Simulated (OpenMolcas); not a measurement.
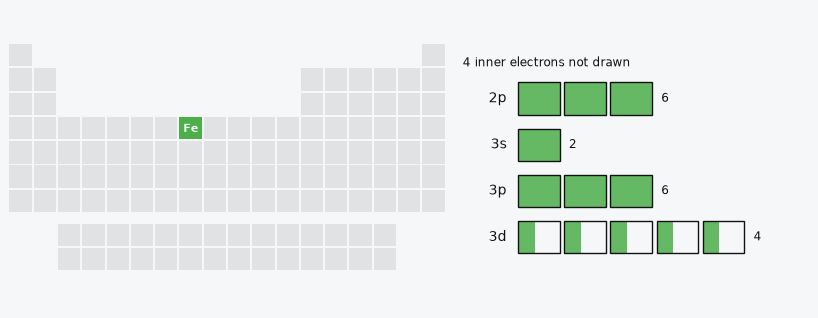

Fig. 1: Left, the place of iron in the periodic table; right, the outer shells of the leading configuration of the lowest level: a box for each of the 2l + 1 orbitals, shaded by the share of the shell that is filled, with the electron count at the right.

# Fe⁴⁺: multiconfigurational calculation

System: Fe⁴⁺, among 6 point charges of −1 e at 2.01 Å, tetragonal octahedron (D4h), axial distortion 1.05, whose field is part of the energies.
Method: state-averaged SS-CASPT2, IPEA shift 0.25, imaginary shift 0.1 hartree, closed shells 3s 3p correlated, active space 4 electrons in the shell 3d, basis ANO-RCC-VDZP, DKH2 scalar Hamiltonian, spin-orbit coupling by RASSI with atomic mean-field integrals (OpenMolcas).

Input:
```
&GATEWAY
Coord
1

Fe 0.0 0.0 0.0
Basis=ANO-RCC-VDZP
Group=XYZ
NoMove
AngMom=0.0 0.0 0.0
AMFI
XField
3 Angstrom 0
2.010000 0.000000 0.000000 -1.000000
0.000000 2.010000 0.000000 -1.000000
0.000000 0.000000 2.110500 -1.000000
&SEWARD
&RASSCF
FileOrb=start.orb
Symmetry=1
Spin=5
nActEl=4 0 0
Inactive=3 6
Ras2=5 0
CIRoot=5 5 1
SDav=5
CIMx=300
Iter=120 100
PrWF=0.3
OrbListing=Nothing
MaxOrb=0
>>> COPY $Project.JobIph JOB001
&RASSCF
FileOrb=start.orb
Symmetry=1
Spin=3
nActEl=4 0 0
Inactive=3 6
Ras2=5 0
CIRoot=45 45 1
SDav=45
CIMx=300
Iter=120 100
PrWF=0.3
OrbListing=Nothing
MaxOrb=0
>>> COPY $Project.JobIph JOB002
&RASSCF
FileOrb=start.orb
Symmetry=1
Spin=1
nActEl=4 0 0
Inactive=3 6
Ras2=5 0
CIRoot=50 50 1
SDav=50
CIMx=300
Iter=120 100
PrWF=0.3
OrbListing=Nothing
MaxOrb=0
>>> COPY $Project.JobIph JOB003
&RASSI
NrOfJobIphs=3 5 45 50
1 2 3 4 5
1 2 3 4 5 6 7 8 9 10 11 12 13 14 15 16 17 18 19 20 21 22 23 24 25 26 27
28 29 30 31 32 33 34 35 36 37 38 39 40 41 42 43 44 45
1 2 3 4 5 6 7 8 9 10 11 12 13 14 15 16 17 18 19 20 21 22 23 24 25 26 27
28 29 30 31 32 33 34 35 36 37 38 39 40 41 42 43 44 45 46 47 48 49 50
IphNames
JOB001
JOB002
JOB003
EJob
SpinOrbit
DIPRint=1.0
SOCoupling=1000.0
Subsets=2
Property=9
'ANGMOM' 1 'ANGMOM' 2 'ANGMOM' 3 'MLTPL  1' 1 'MLTPL  1' 2 'MLTPL  1' 3
'AMFI' 1 'AMFI' 2 'AMFI' 3
SOProperty=3
'ANGMOM' 1 'ANGMOM' 2 'ANGMOM' 3
>>> COPY JOB001 $Project.JobIph
&CASPT2
Multistate=5 1 2 3 4 5
NoMult
Frozen=2 3
IPEA=0.25
Imaginary=0.1
MaxIter=60
WThr=0.0 0.3 0.05
PrWF=0.5
NoMix
>>> COPY JOB002 $Project.JobIph
&CASPT2
Multistate=45 1 2 3 4 5 6 7 8 9 10 11 12 13 14 15 16 17 18 19 20 21 22
23 24 25 26 27 28 29 30 31 32 33 34 35 36 37 38 39 40 41 42 43 44 45
NoMult
Frozen=2 3
IPEA=0.25
Imaginary=0.1
MaxIter=60
WThr=0.0 0.3 0.05
PrWF=0.5
NoMix
>>> COPY JOB003 $Project.JobIph
&CASPT2
Multistate=50 1 2 3 4 5 6 7 8 9 10 11 12 13 14 15 16 17 18 19 20 21 22
23 24 25 26 27 28 29 30 31 32 33 34 35 36 37 38 39 40 41 42 43 44 45 46
47 48 49 50
NoMult
Frozen=2 3
IPEA=0.25
Imaginary=0.1
MaxIter=60
WThr=0.0 0.3 0.05
PrWF=0.5
NoMix
```

The file start.orb holds starting orbitals from an earlier step. A driver script formed the levels outside the program, from RASSI's spin-orbit matrix and the CASPT2 energies (for multi-state variants, the effective Hamiltonian), averaged over the components of each term or state. The log and the time are those of the CASPT2 step.

Command:
```bash
OMP_NUM_THREADS=1 MOLCAS_MEM=1689 MOLCAS_PROJECT=a pymolcas a.inp > a.log  # once for each step of the input, in one work folder
```

The program's output (extracts):
```
--- CASPT2 ---
Orbital specifications:
      -----------------------

      Symmetry species                           1   2
                                                ag  au
      Frozen orbitals                            2   3
      Inactive orbitals                          1   3
      Active orbitals                            5   0
      Secondary orbitals                         7  13
      Deleted orbitals                           0   0
      Number of basis functions                 15  19
Type of calculation                        SS-CASPT2
      Fock operator                              state-specific
      IPEA shift                                 0.25
      Real shift                                 0.00
      Imaginary shift                            0.10
      The input orbitals will be transformed to quasi-canonical
Reference energy:       -1273.7208029004
      E2 (Non-variational):      -0.2294066768
      Shift correction:          -0.0000472165
      E2 (Variational):          -0.2294538933
      Total energy:           -1273.9502567937
      Residual norm:              0.0000002263
      Reference weight:           0.96942
      Contributions to the CASPT2 correlation energy
      Active & Virtual Only:         -0.0246878510
      One Inactive Excited:          -0.1139774058
      Two Inactive Excited:          -0.0907414200
Reference energy:       -1273.7178124945
      E2 (Non-variational):      -0.2292707977
      Shift correction:          -0.0000470615
      E2 (Variational):          -0.2293178592
      Total energy:           -1273.9471303537
      Residual norm:              0.0000002272
      Reference weight:           0.96947
      Contributions to the CASPT2 correlation energy
      Active & Virtual Only:         -0.0246507152
      One Inactive Excited:          -0.1138765592
      Two Inactive Excited:          -0.0907435233
::    CASPT2 Root  1     Total energy:  -1273.95025679
::    CASPT2 Root  2     Total energy:  -1273.94713035
::    CASPT2 Root  3     Total energy:  -1273.94521317
::    CASPT2 Root  4     Total energy:  -1273.94348513
::    CASPT2 Root  5     Total energy:  -1273.94348513
--- CASPT2 ---
Orbital specifications:
      -----------------------

      Symmetry species                           1   2
                                                ag  au
      Frozen orbitals                            2   3
      Inactive orbitals                          1   3
      Active orbitals                            5   0
      Secondary orbitals                         7  13
      Deleted orbitals                           0   0
      Number of basis functions                 15  19
Type of calculation                        SS-CASPT2
      Fock operator                              state-specific
      IPEA shift                                 0.25
      Real shift                                 0.00
      Imaginary shift                            0.10
      The input orbitals will be transformed to quasi-canonical
Reference energy:       -1273.5986027754
      E2 (Non-variational):      -0.2305997404
      Shift correction:          -0.0000498087
      E2 (Variational):          -0.2306495491
      Total energy:           -1273.8292523245
      Residual norm:              0.0000001073
      Reference weight:           0.96900
      Contributions to the CASPT2 correlation energy
      Active & Virtual Only:         -0.0232806697
      One Inactive Excited:          -0.1220483605
      Two Inactive Excited:          -0.0852707102
Reference energy:       -1273.5986027754
      E2 (Non-variational):      -0.2305997396
      Shift correction:          -0.0000498087
      E2 (Variational):          -0.2306495482
      Total energy:           -1273.8292523236
      Residual norm:              0.0000001073
      Reference weight:           0.96900
      Contributions to the CASPT2 correlation energy
      Active & Virtual Only:         -0.0232806713
      One Inactive Excited:          -0.1220483581
      Two Inactive Excited:          -0.0852707102
::    CASPT2 Root  1     Total energy:  -1273.82925232
::    CASPT2 Root  2     Total energy:  -1273.82925232
::    CASPT2 Root  3     Total energy:  -1273.82883777
::    CASPT2 Root  4     Total energy:  -1273.82895538
::    CASPT2 Root  5     Total energy:  -1273.82839462
::    CASPT2 Root  6     Total energy:  -1273.82590249
::    CASPT2 Root  7     Total energy:  -1273.82590249
::    CASPT2 Root  8     Total energy:  -1273.82587464
::    CASPT2 Root  9     Total energy:  -1273.82572218
::    CASPT2 Root 10     Total energy:  -1273.82508137
::    CASPT2 Root 11     Total energy:  -1273.82508137
::    CASPT2 Root 12     Total energy:  -1273.82657083
::    CASPT2 Root 13     Total energy:  -1273.82657083
::    CASPT2 Root 14     Total energy:  -1273.82681291
::    CASPT2 Root 15     Total energy:  -1273.82130082
::    CASPT2 Root 16     Total energy:  -1273.81955739
::    CASPT2 Root 17     Total energy:  -1273.81931836
::    CASPT2 Root 18     Total energy:  -1273.81931837
::    CASPT2 Root 19     Total energy:  -1273.81448382
::    CASPT2 Root 20     Total energy:  -1273.81386886
::    CASPT2 Root 21     Total energy:  -1273.81386885
::    CASPT2 Root 22     Total energy:  -1273.80689331
::    CASPT2 Root 23     Total energy:  -1273.80511959
::    CASPT2 Root 24     Total energy:  -1273.80508255
::    CASPT2 Root 25     Total energy:  -1273.80508255
::    CASPT2 Root 26     Total energy:  -1273.80388076
::    CASPT2 Root 27     Total energy:  -1273.80398582
::    CASPT2 Root 28     Total energy:  -1273.80035458
::    CASPT2 Root 29     Total energy:  -1273.80035459
::    CASPT2 Root 30     Total energy:  -1273.79988557
--- CASPT2 ---
Orbital specifications:
      -----------------------

      Symmetry species                           1   2
                                                ag  au
      Frozen orbitals                            2   3
      Inactive orbitals                          1   3
      Active orbitals                            5   0
      Secondary orbitals                         7  13
      Deleted orbitals                           0   0
      Number of basis functions                 15  19
Type of calculation                        SS-CASPT2
      Fock operator                              state-specific
      IPEA shift                                 0.25
      Real shift                                 0.00
      Imaginary shift                            0.10
      The input orbitals will be transformed to quasi-canonical
Reference energy:       -1273.5392169719
      E2 (Non-variational):      -0.2312439791
      Shift correction:          -0.0000495409
      E2 (Variational):          -0.2312935200
      Total energy:           -1273.7705104919
      Residual norm:              0.0000000703
      Reference weight:           0.96898
      Contributions to the CASPT2 correlation energy
      Active & Virtual Only:         -0.0218147427
      One Inactive Excited:          -0.1277722659
      Two Inactive Excited:          -0.0816569705
Reference energy:       -1273.5388748924
      E2 (Non-variational):      -0.2314307519
      Shift correction:          -0.0000493134
      E2 (Variational):          -0.2314800653
      Total energy:           -1273.7703549577
      Residual norm:              0.0000000709
      Reference weight:           0.96898
      Contributions to the CASPT2 correlation energy
      Active & Virtual Only:         -0.0218194149
      One Inactive Excited:          -0.1277488689
      Two Inactive Excited:          -0.0818624681
::    CASPT2 Root  1     Total energy:  -1273.77051049
::    CASPT2 Root  2     Total energy:  -1273.77035496
::    CASPT2 Root  3     Total energy:  -1273.77035496
::    CASPT2 Root  4     Total energy:  -1273.76991848
::    CASPT2 Root  5     Total energy:  -1273.76845699
::    CASPT2 Root  6     Total energy:  -1273.76775803
::    CASPT2 Root  7     Total energy:  -1273.76755484
::    CASPT2 Root  8     Total energy:  -1273.76755484
::    CASPT2 Root  9     Total energy:  -1273.76679476
::    CASPT2 Root 10     Total energy:  -1273.76859205
::    CASPT2 Root 11     Total energy:  -1273.76842482
::    CASPT2 Root 12     Total energy:  -1273.76689124
::    CASPT2 Root 13     Total energy:  -1273.76689125
::    CASPT2 Root 14     Total energy:  -1273.77564098
::    CASPT2 Root 15     Total energy:  -1273.77564099
::    CASPT2 Root 16     Total energy:  -1273.77585748
::    CASPT2 Root 17     Total energy:  -1273.77014058
::    CASPT2 Root 18     Total energy:  -1273.76914110
::    CASPT2 Root 19     Total energy:  -1273.76525421
::    CASPT2 Root 20     Total energy:  -1273.76508102
::    CASPT2 Root 21     Total energy:  -1273.76508099
::    CASPT2 Root 22     Total energy:  -1273.76116922
::    CASPT2 Root 23     Total energy:  -1273.75882922
::    CASPT2 Root 24     Total energy:  -1273.72801773
::    CASPT2 Root 25     Total energy:  -1273.72715522
::    CASPT2 Root 26     Total energy:  -1273.72191689
::    CASPT2 Root 27     Total energy:  -1273.72191688
::    CASPT2 Root 28     Total energy:  -1273.72085835
::    CASPT2 Root 29     Total energy:  -1273.69537504
::    CASPT2 Root 30     Total energy:  -1273.69415616
```

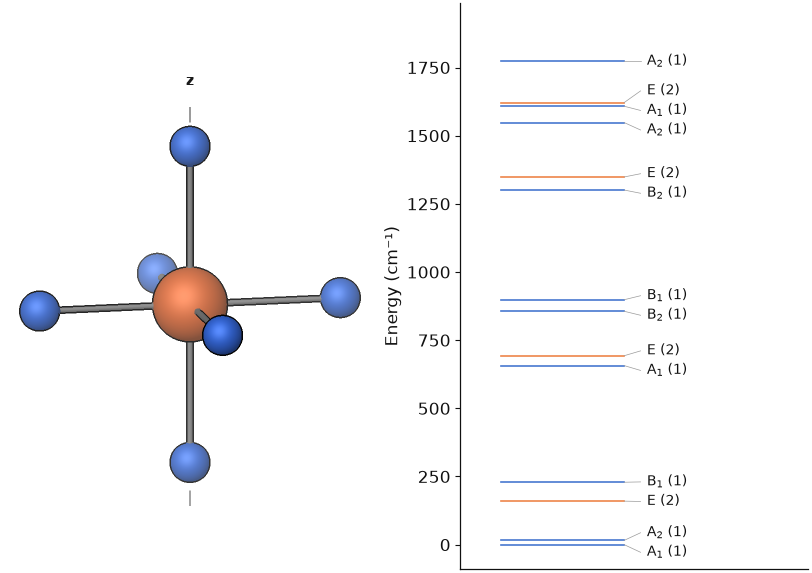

Fig. 2: Fe⁴⁺ (3d⁴) among 6 point charges of −1 e at 2.01 Å, arranged as: tetragonal octahedron (D4h), axial distortion 1.05, with its levels. Labels give the representation in O, Td, D4 or D3 as the site allows (double group for half-integer spin) where it could be assigned and, in brackets, the degeneracy; spin-free states, where drawn, share the zero of the spin-orbit levels. The ground level is A₁, non-degenerate, 100 % from states of spin multiplicity 5. The next level lies at 16 cm⁻¹ (A₂).

Results in brief:

- outcome: converged
- energy of the lowest spin-free term: −1273.95026 hartree
- energy of the lowest spin-orbit level: −1273.95177 hartree
- CASPT2 correlation energy: −0.2295 hartree
- largest spread among components of a term: 0.0 cm⁻¹
- lowest reference weight: 0.958
- hardware: 1 thread of Arm Neoverse V2, 24 GiB of memory available, shared host
- wall time: 4.7 s

Remarks:

To bear in mind: point charges lack covalency, field too small at true ligand charges; small active space favours high spin, ground spin may be wrong.
